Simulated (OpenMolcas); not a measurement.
**Rh⁵⁺: multiconfigurational calculation**

Rh⁵⁺. Computed at this level: state-averaged MS-CASPT2, IPEA shift 0.4, imaginary shift 0.15 hartree, active space 4 electrons in the shell 4d, basis ANO-RCC-VDZ, X2C scalar Hamiltonian, spin-orbit coupling by RASSI with atomic mean-field integrals (OpenMolcas).

Input:
```
&GATEWAY
Coord
1

Rh 0.0 0.0 0.0
Basis=ANO-RCC-VDZ
Group=XYZ
NoMove
AngMom=0.0 0.0 0.0
AMFI
RX2C
&SEWARD
&RASSCF
FileOrb=start.orb
Symmetry=1
Spin=5
nActEl=4 0 0
Inactive=9 9
Ras2=5 0
CIRoot=5 5 1
SDav=5
CIMx=300
Iter=120 100
PrWF=0.3
OrbListing=Nothing
MaxOrb=0
Atom
>>> COPY $Project.JobIph JOB001
&RASSCF
FileOrb=start.orb
Symmetry=1
Spin=3
nActEl=4 0 0
Inactive=9 9
Ras2=5 0
CIRoot=45 45 1
SDav=45
CIMx=300
Iter=120 100
PrWF=0.3
OrbListing=Nothing
MaxOrb=0
Atom
CIOnly
>>> COPY $Project.JobIph JOB002
&RASSCF
FileOrb=start.orb
Symmetry=1
Spin=1
nActEl=4 0 0
Inactive=9 9
Ras2=5 0
CIRoot=50 50 1
SDav=50
CIMx=300
Iter=120 100
PrWF=0.3
OrbListing=Nothing
MaxOrb=0
Atom
CIOnly
>>> COPY $Project.JobIph JOB003
&RASSI
NrOfJobIphs=3 5 45 44
1 2 3 4 5
1 2 3 4 5 6 7 8 9 10 11 12 13 14 15 16 17 18 19 20 21 22 23 24 25 26 27
28 29 30 31 32 33 34 35 36 37 38 39 40 41 42 43 44 45
1 2 3 4 5 6 7 8 9 10 11 12 13 14 15 16 17 18 19 20 21 22 23 24 25 26 27
28 29 30 31 32 33 34 35 36 37 38 39 40 41 42 43 44
IphNames
JOB001
JOB002
JOB003
EJob
SpinOrbit
DIPRint=1.0
SOCoupling=1000.0
Subsets=2
MEES
Property=10
'ANGMOM' 1 'ANGMOM' 2 'ANGMOM' 3 'MLTPL  1' 1 'MLTPL  1' 2 'MLTPL  1' 3
'AMFI' 1 'AMFI' 2 'AMFI' 3 'MLTPL  2' 6
SOProperty=3
'ANGMOM' 1 'ANGMOM' 2 'ANGMOM' 3
>>> COPY JOB001 $Project.JobIph
&CASPT2
Multistate=5 1 2 3 4 5
Frozen=9 9
IPEA=0.4
Imaginary=0.15
MaxIter=60
WThr=0.0 0.3 0.05
PrWF=0.5
NoMix
>>> COPY JOB002 $Project.JobIph
&CASPT2
Multistate=45 1 2 3 4 5 6 7 8 9 10 11 12 13 14 15 16 17 18 19 20 21 22
23 24 25 26 27 28 29 30 31 32 33 34 35 36 37 38 39 40 41 42 43 44 45
Frozen=9 9
IPEA=0.4
Imaginary=0.15
MaxIter=60
WThr=0.0 0.3 0.05
PrWF=0.5
NoMix
>>> COPY JOB003 $Project.JobIph
&CASPT2
Multistate=44 1 2 3 4 5 6 7 8 9 10 11 12 13 14 15 16 17 18 19 20 21 22
23 24 25 26 27 28 29 30 31 32 33 34 35 36 37 38 39 40 41 42 43 44
Frozen=9 9
IPEA=0.4
Imaginary=0.15
MaxIter=60
WThr=0.0 0.3 0.05
PrWF=0.5
NoMix
```

The file start.orb holds starting orbitals from an earlier step. A driver script formed the levels outside the program, from RASSI's spin-orbit matrix and the CASPT2 energies (for multi-state variants, the effective Hamiltonian), averaged over the components of each term or state. The log and the time are those of the CASPT2 step.

Launched with:
```bash
OMP_NUM_THREADS=1 MOLCAS_MEM=2252 MOLCAS_PROJECT=a pymolcas a.inp > a.log  # once for each step of the input, in one work folder
```

Output (extracts):
```
--- CASPT2 ---
Orbital specifications:
      -----------------------

      Symmetry species                           1   2
                                                ag  au
      Frozen orbitals                            9   9
      Inactive orbitals                          0   0
      Active orbitals                            5   0
      Secondary orbitals                         7   6
      Deleted orbitals                           0   0
      Number of basis functions                 21  15
Type of calculation                        MS-CASPT2
      Fock operator                              state-specific
      IPEA shift                                 0.40
      Real shift                                 0.00
      Imaginary shift                            0.15
      The input orbitals will be transformed to quasi-canonical
Reference energy:       -4775.2999118384
      E2 (Non-variational):      -0.0024695517
      Shift correction:          -0.0000042131
      E2 (Variational):          -0.0024737648
      Total energy:           -4775.3023856031
      Residual norm:              0.0000000565
      Reference weight:           0.99933
      Contributions to the CASPT2 correlation energy
      Active & Virtual Only:         -0.0024695517
      One Inactive Excited:           0.0000000000
      Two Inactive Excited:           0.0000000000
Reference energy:       -4775.2999118384
      E2 (Non-variational):      -0.0024695760
      Shift correction:          -0.0000042141
      E2 (Variational):          -0.0024737900
      Total energy:           -4775.3023856284
      Residual norm:              0.0000000493
      Reference weight:           0.99933
      Contributions to the CASPT2 correlation energy
      Active & Virtual Only:         -0.0024695760
      One Inactive Excited:           0.0000000000
      Two Inactive Excited:           0.0000000000
::    CASPT2 Root  1     Total energy:  -4775.30238560
::    CASPT2 Root  2     Total energy:  -4775.30238563
::    CASPT2 Root  3     Total energy:  -4775.30238564
::    CASPT2 Root  4     Total energy:  -4775.30238563
::    CASPT2 Root  5     Total energy:  -4775.30238561
::    MS-CASPT2 Root  1     Total energy:  -4775.30238565
::    MS-CASPT2 Root  2     Total energy:  -4775.30238563
::    MS-CASPT2 Root  3     Total energy:  -4775.30238562
::    MS-CASPT2 Root  4     Total energy:  -4775.30238560
::    MS-CASPT2 Root  5     Total energy:  -4775.30238560
--- CASPT2 ---
Orbital specifications:
      -----------------------

      Symmetry species                           1   2
                                                ag  au
      Frozen orbitals                            9   9
      Inactive orbitals                          0   0
      Active orbitals                            5   0
      Secondary orbitals                         7   6
      Deleted orbitals                           0   0
      Number of basis functions                 21  15
Type of calculation                        MS-CASPT2
      Fock operator                              state-specific
      IPEA shift                                 0.40
      Real shift                                 0.00
      Imaginary shift                            0.15
      The input orbitals will be transformed to quasi-canonical
Reference energy:       -4775.2028132046
      E2 (Non-variational):      -0.0030843341
      Shift correction:          -0.0000070156
      E2 (Variational):          -0.0030913497
      Total energy:           -4775.2059045543
      Residual norm:              0.0000001684
      Reference weight:           0.99908
      Contributions to the CASPT2 correlation energy
      Active & Virtual Only:         -0.0030843341
      One Inactive Excited:           0.0000000000
      Two Inactive Excited:           0.0000000000
Reference energy:       -4775.2028132046
      E2 (Non-variational):      -0.0030997417
      Shift correction:          -0.0000072037
      E2 (Variational):          -0.0031069454
      Total energy:           -4775.2059201499
      Residual norm:              0.0000001419
      Reference weight:           0.99907
      Contributions to the CASPT2 correlation energy
      Active & Virtual Only:         -0.0030997417
      One Inactive Excited:           0.0000000000
      Two Inactive Excited:           0.0000000000
::    CASPT2 Root  1     Total energy:  -4775.20590455
::    CASPT2 Root  2     Total energy:  -4775.20592015
::    CASPT2 Root  3     Total energy:  -4775.20591389
::    CASPT2 Root  4     Total energy:  -4775.20590723
::    CASPT2 Root  5     Total energy:  -4775.20590103
::    CASPT2 Root  6     Total energy:  -4775.20590719
::    CASPT2 Root  7     Total energy:  -4775.20591027
::    CASPT2 Root  8     Total energy:  -4775.20590212
::    CASPT2 Root  9     Total energy:  -4775.20590087
::    CASPT2 Root 10     Total energy:  -4775.20590594
::    CASPT2 Root 11     Total energy:  -4775.20590830
::    CASPT2 Root 12     Total energy:  -4775.19530468
::    CASPT2 Root 13     Total energy:  -4775.19530397
::    CASPT2 Root 14     Total energy:  -4775.19530260
::    CASPT2 Root 15     Total energy:  -4775.19237891
::    CASPT2 Root 16     Total energy:  -4775.19232997
::    CASPT2 Root 17     Total energy:  -4775.19232794
::    CASPT2 Root 18     Total energy:  -4775.19234094
::    CASPT2 Root 19     Total energy:  -4775.19227705
::    CASPT2 Root 20     Total energy:  -4775.19233419
::    CASPT2 Root 21     Total energy:  -4775.19230972
::    CASPT2 Root 22     Total energy:  -4775.18261408
::    CASPT2 Root 23     Total energy:  -4775.18261638
::    CASPT2 Root 24     Total energy:  -4775.18260312
::    CASPT2 Root 25     Total energy:  -4775.18261110
::    CASPT2 Root 26     Total energy:  -4775.18259557
::    CASPT2 Root 27     Total energy:  -4775.18260850
::    CASPT2 Root 28     Total energy:  -4775.18261666
::    CASPT2 Root 29     Total energy:  -4775.18261778
::    CASPT2 Root 30     Total energy:  -4775.18260853
--- CASPT2 ---
Orbital specifications:
      -----------------------

      Symmetry species                           1   2
                                                ag  au
      Frozen orbitals                            9   9
      Inactive orbitals                          0   0
      Active orbitals                            5   0
      Secondary orbitals                         7   6
      Deleted orbitals                           0   0
      Number of basis functions                 21  15
Type of calculation                        MS-CASPT2
      Fock operator                              state-specific
      IPEA shift                                 0.40
      Real shift                                 0.00
      Imaginary shift                            0.15
      The input orbitals will be transformed to quasi-canonical
Reference energy:       -4775.1542638877
      E2 (Non-variational):      -0.0032776202
      Shift correction:          -0.0000077432
      E2 (Variational):          -0.0032853634
      Total energy:           -4775.1575492511
      Residual norm:              0.0000001276
      Reference weight:           0.99901
      Contributions to the CASPT2 correlation energy
      Active & Virtual Only:         -0.0032776202
      One Inactive Excited:           0.0000000000
      Two Inactive Excited:           0.0000000000
Reference energy:       -4775.1542638877
      E2 (Non-variational):      -0.0032729512
      Shift correction:          -0.0000077394
      E2 (Variational):          -0.0032806906
      Total energy:           -4775.1575445782
      Residual norm:              0.0000001361
      Reference weight:           0.99902
      Contributions to the CASPT2 correlation energy
      Active & Virtual Only:         -0.0032729512
      One Inactive Excited:           0.0000000000
      Two Inactive Excited:           0.0000000000
::    CASPT2 Root  1     Total energy:  -4775.15754925
::    CASPT2 Root  2     Total energy:  -4775.15754458
::    CASPT2 Root  3     Total energy:  -4775.15752931
::    CASPT2 Root  4     Total energy:  -4775.15752038
::    CASPT2 Root  5     Total energy:  -4775.15754300
::    CASPT2 Root  6     Total energy:  -4775.15753619
::    CASPT2 Root  7     Total energy:  -4775.15753924
::    CASPT2 Root  8     Total energy:  -4775.15754123
::    CASPT2 Root  9     Total energy:  -4775.15754210
::    CASPT2 Root 10     Total energy:  -4775.15753928
::    CASPT2 Root 11     Total energy:  -4775.15754138
::    CASPT2 Root 12     Total energy:  -4775.15754223
::    CASPT2 Root 13     Total energy:  -4775.15754371
::    CASPT2 Root 14     Total energy:  -4775.14962397
::    CASPT2 Root 15     Total energy:  -4775.14962794
::    CASPT2 Root 16     Total energy:  -4775.14960546
::    CASPT2 Root 17     Total energy:  -4775.14964691
::    CASPT2 Root 18     Total energy:  -4775.14963078
::    CASPT2 Root 19     Total energy:  -4775.14957222
::    CASPT2 Root 20     Total energy:  -4775.14958210
::    CASPT2 Root 21     Total energy:  -4775.14963653
::    CASPT2 Root 22     Total energy:  -4775.14963972
::    CASPT2 Root 23     Total energy:  -4775.12562954
::    CASPT2 Root 24     Total energy:  -4775.11560361
::    CASPT2 Root 25     Total energy:  -4775.11561079
::    CASPT2 Root 26     Total energy:  -4775.11560265
::    CASPT2 Root 27     Total energy:  -4775.11561055
::    CASPT2 Root 28     Total energy:  -4775.11561722
::    CASPT2 Root 29     Total energy:  -4775.08785096
::    CASPT2 Root 30     Total energy:  -4775.08785179
```

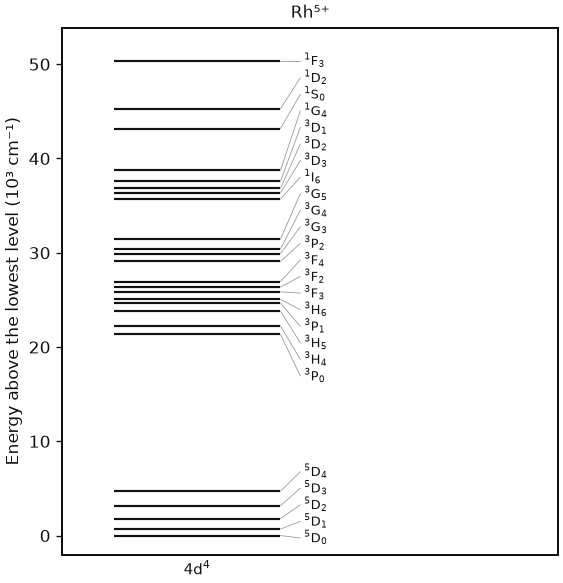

Fig. 1: Level diagram of Rh VI (Rh⁵⁺). The lowest level is 4d⁴ ⁵D₀. The first excited level, 4d⁴ ⁵D₁, lies at 680 cm⁻¹. The ground term spreads over 4,700 cm⁻¹ in the order J = 0, 1, 2, 3, 4, a normal multiplet. All levels drawn have even parity, so no electric dipole line joins them. The leading LS term holds 88 % of a level on average, 96 % of the ground level. Spin-orbit coupling puts the ground level 3,450 cm⁻¹ below the lowest spin-free term.

| Configuration | Level | E (cm⁻¹) |
| --- | --- | --- |
| 4d⁴ | ⁵D₀ | 0 |
| 4d⁴ | ⁵D₁ | 680 |
| 4d⁴ | ⁵D₂ | 1,799 |
| 4d⁴ | ⁵D₃ | 3,172 |
| 4d⁴ | ⁵D₄ | 4,699 |
| 4d⁴ | ³P₀ | 21,360 |
| 4d⁴ | ³H₄ | 22,230 |
| 4d⁴ | ³H₅ | 23,820 |
| 4d⁴ | ³P₁ | 24,660 |
| 4d⁴ | ³H₆ | 25,050 |
| 4d⁴ | ³F₃ | 25,850 |
| 4d⁴ | ³F₂ | 26,360 |
| 4d⁴ | ³F₄ | 26,930 |
| 4d⁴ | ³P₂ | 29,080 |
| 4d⁴ | ³G₃ | 29,900 |
| 4d⁴ | ³G₄ | 30,390 |
| 4d⁴ | ³G₅ | 31,420 |
| 4d⁴ | ¹I₆ | 35,690 |

Results in brief:

- outcome: converged
- lowest level: 4d⁴ ⁵D₀
- first excited level: 4d⁴ ⁵D₁, 680 cm⁻¹
- energy of the lowest spin-free term: −4775.30239 hartree
- energy of the lowest spin-orbit level: −4775.31810 hartree
- CASPT2 correlation energy: −0.0025 hartree
- largest spread among components of a term: 75.7 cm⁻¹
- lowest reference weight: 0.998
- hardware: 1 thread of Arm Neoverse V1, 24 GiB of memory available, shared host
- wall time: 6.3 s

Notes:

The components of ¹G, which symmetry makes degenerate, are split by 76 cm⁻¹ in CASPT2. This is an artefact; the levels of such states rest on averages and are uncertain by about as much. Caveats: small basis contracted for the neutral atom, rough for a high charge; only configurations of the active space are included.
